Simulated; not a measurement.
**A series of single points on Cu₃Sn**

System: Cu₃Sn (Immm, 4 atoms in the cell).
Method: DFT PBE, scalar-relativistic, plane waves, PAW, PAW set soft_1, no spin polarisation.

The 7 runs differ only in the geometry, by a strain of the cell at fixed fractional positions. Against run 4, the strain is εzz = η. The structure derives from a Materials Project entry.

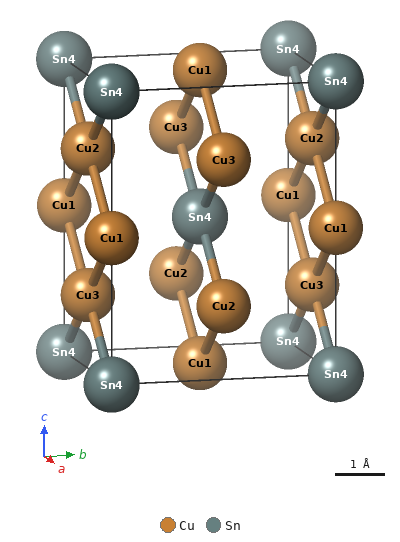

Figure 1. The structure of run 4 (ball-and-stick view of the cell 2 times as large as that of the calculation, set on its symmetry axes, seen slightly off an axis; atoms are numbered from 1 in the order of the input). An atom can appear more than once, as a periodic image.

### Input of run 4
```yaml
crystal:
  lattice:
    - [-0.3082213034, 3.0822130336, 3.0822130336]
    - [3.0822130336, -0.3082213034, 3.0822130336]
    - [2.7739917302, 2.7739917302, 0.0]
  atoms:
    - { symbol: Cu, position: [0.5, 0.5, 0.5] }
    - { symbol: Cu, position: [0.75, 0.75, 0.75] }
    - { symbol: Cu, position: [0.25, 0.25, 0.25] }
    - { symbol: Sn, position: [0.0, 0.0, 0.0] }
basis:
  ecutwfc: 520.0
kpoints:
  mp_grid: { grid: [12, 12, 12] }
hamiltonian:
  xc: pbe
  pseudopotentials: { kind: paw, paw: { folder: soft_1 } }
scf:
  occupations: { method: gaussian, width: 0.15 }
output:
  forces: true
  stress: true
  eigenvalues: true
```

Command:
```bash
dft run input.yaml --threads 2 --pin off --max-ram 4096MiB --backend cpu --events-out ev --progress --plain --runs-dir out
```

Run 6 differs from it as follows:
```diff
-    - [-0.3082213034, 3.0822130336, 3.0822130336]
-    - [3.0822130336, -0.3082213034, 3.0822130336]
+    - [-0.3082213034, 3.0822130336, 3.308139249]
+    - [3.0822130336, -0.3082213034, 3.308139249]
```

### Results, with one run withheld

```csv
run,strain parameter η (%),"free energy per atom, from the lowest run given (meV)",pressure (GPa)
1,−11.0000,160.64,27.78
2,−7.3300,86.32,18.91
3,−3.6700,39.51,11.88
4,0.0000,12.14,6.25
5,3.6700,0.00,1.76
6,7.3300,?,?
7,11.0000,7.57,−4.81
```

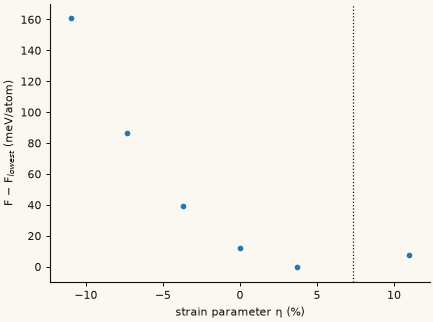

Figure 2. Free energy per atom of the runs given; the dotted line marks run 6.

Fit the runs given and predict run 6.

A cubic polynomial in the coordinate, fitted to the 6 runs given, misses them by at most 0.69 meV per atom. With x = η + 1.2217, it reads F = 18.823 − 6.5822 x + 0.65429 x² − 0.015671 x³ (meV per atom). At run 6 it gives 0.58 meV per atom, and the run itself gives −0.75. The fit has its minimum at η = 5.3688 %. The fit misses that run by 1.33 meV per atom.

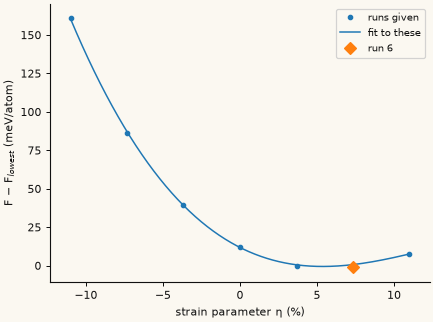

Figure 3. The fit and the withheld run.

### Output, shortened to warnings, some set-up lines, iterations and results (run 6)
```
Basis set: ecut = 520 eV, 1695 PW (Γ), exchange–correlation on 72×72×60 points (8 copies of the dense FFT grid, shifted against one another)
Symmetry: 8 space group operations
k-points: 280 of 1728
Initial density: superposition of atomic densities (chi_scale 0.1, normalization cell, long waves kept (reshape's long-wave potential 0.00 eV rms))
[...]
SCF iter   1: F=—  HF=-25901.554877 eV  |F-HF|=—  |Δ(HF+E_count)|=         —  Δρ=1.97e-1  dr2=1.58e1  ethr=3.10e-3  ⟨swp⟩=6.5  Hψ=45031  notcnv=0  defer=19
SCF iter   2: F=—  HF=-25899.621066 eV  |F-HF|=—  |Δ(HF+E_count)|=    1.93e0  Δρ=5.66e-2  dr2=1.78e0  ethr=3.10e-3  ⟨swp⟩=2.1  Hψ=21115  notcnv=0  defer=538
SCF iter   3: F=—  HF=-25899.252412 eV  |F-HF|=—  |Δ(HF+E_count)|=   3.69e-1  Δρ=3.61e-2  dr2=7.59e-1  ethr=2.51e-3  ⟨swp⟩=2.0  Hψ=15441  notcnv=0  defer=538
SCF iter   4: F=—  HF=-25899.132104 eV  |F-HF|=—  |Δ(HF+E_count)|=   1.20e-1  Δρ=7.28e-3  dr2=4.01e-2  ethr=1.07e-3  ⟨swp⟩=2.0  Hψ=16956  notcnv=0  defer=540
SCF iter   5: F=—  HF=-25899.151522 eV  |F-HF|=—  |Δ(HF+E_count)|=   1.94e-2  Δρ=1.57e-3  dr2=7.32e-4  ethr=5.65e-5  ⟨swp⟩=2.0  Hψ=20011  notcnv=0  defer=539
SCF iter   6: F=—  HF=-25899.152779 eV  |F-HF|=—  |Δ(HF+E_count)|=   1.26e-3  Δρ=6.34e-4  dr2=1.89e-4  ethr=1.03e-6  ⟨swp⟩=2.0  Hψ=21465  notcnv=0  defer=539
SCF iter   7: F=—  HF=-25899.152765 eV  |F-HF|=—  |Δ(HF+E_count)|=   1.41e-5  Δρ=3.72e-4  dr2=5.06e-5  ethr=2.67e-7  ⟨swp⟩=2.0  Hψ=21440  notcnv=0  defer=539
SCF iter   8: F=—  HF=-25899.152753 eV  |F-HF|=—  |Δ(HF+E_count)|=   1.17e-5  Δρ=7.93e-5  dr2=5.20e-6  ethr=7.12e-8  ⟨swp⟩=2.0  Hψ=20862  notcnv=0  defer=539
SCF iter   9: F=—  HF=-25899.152753 eV  |F-HF|=—  |Δ(HF+E_count)|=   2.20e-7  Δρ=2.57e-5  dr2=4.94e-7  ethr=7.32e-9  ⟨swp⟩=2.1  Hψ=16477  notcnv=0  defer=539
SCF iter  10: F=—  HF=-25899.152753 eV  |F-HF|=—  |Δ(HF+E_count)|=   7.50e-8  Δρ=5.90e-6  dr2=2.22e-8  ethr=1.41e-10  ⟨swp⟩=10.4  Hψ=55256  notcnv=0
SCF iter  11: F=-25899.152753 eV  HF=-25899.152753 eV  |F-HF|=4.42e-9  |Δ(HF+E_count)|=  4.00e-11  Δρ=3.15e-6  dr2=6.09e-9  ethr=3.13e-11  ⟨swp⟩=4.1  Hψ=38052  notcnv=0
SCF 1 converged in 11 iterations: F = -25899.152753 eV  dr2 = 6.09e-9
SCF converged after 11 iterations
Free energy (F): -25899.152753 eV
Harris-Foulkes:  -25899.152753 eV  (|F-HF|=4.42e-9)
Internal energy: -25899.138533 eV  (E = F + TS)
E sigma→0 (E₀):  -25899.145643 eV
Entropy (-TS):   -0.014221 eV (-3.555 meV/atom)
Fermi energy:    14.318846 eV
--- Per-component energies (eV) ---
  E_band       = -1266.907090
  E_kinetic    = 948.869656
  E_local      = -15827.470542  (includes V_loc(G=0)·N_el)
  E_nonlocal   = 2830.510203
  E_hartree    = 6846.953351
  E_xc         = -329.866221
  E_vxc        = -343.653237  (∫ρ·V_xc dr)
  E_paw        = -9826.160665  (= ΣΔE_a)
  E_vpaw       = -2569.075470  (= ΣTr[D̂ρ^β])
  E_aug_tail   = 0.001149  (compensation charges beyond the density's cutoff)
  E_ewald      = -10541.975465
  E_smearing   = -0.014221  (= −TS)
  E_closure    = -0.000000  (closes the sum)
  Σ components = -25899.152753   (vs F -25899.152753, Δ=0.00e0)
--- Forces (eV/Å), atoms counted from 1 ---
  atom   1  Cu     0.00000000     0.00000000    -0.00000000
  atom   2  Cu     0.00000000     0.00000000    -0.53837163
  atom   3  Cu    -0.00000000    -0.00000000     0.53837163
  atom   4  Sn     0.00000000    -0.00000000     0.00000000
  max |Σ_I F_I| component: 1.11e-16 eV/Å
--- Stress (GPa, compression-positive) ---
       -2.184635       8.094961      -0.000000
        8.094961      -2.184635       0.000000
       -0.000000       0.000000      -1.211751
  P = ⅓ Tr σ = -1.8603 GPa (-18.603 kbar)
```

Timing: 7 timed runs behind this (PBE single point; inputs of 4 atoms) took 13 to 17 s of wall time each (median 15 s), on 2 threads of Intel Xeon 6975P-C (Granite Rapids). The hosts were shared, so the times are rough. The program was a development build.
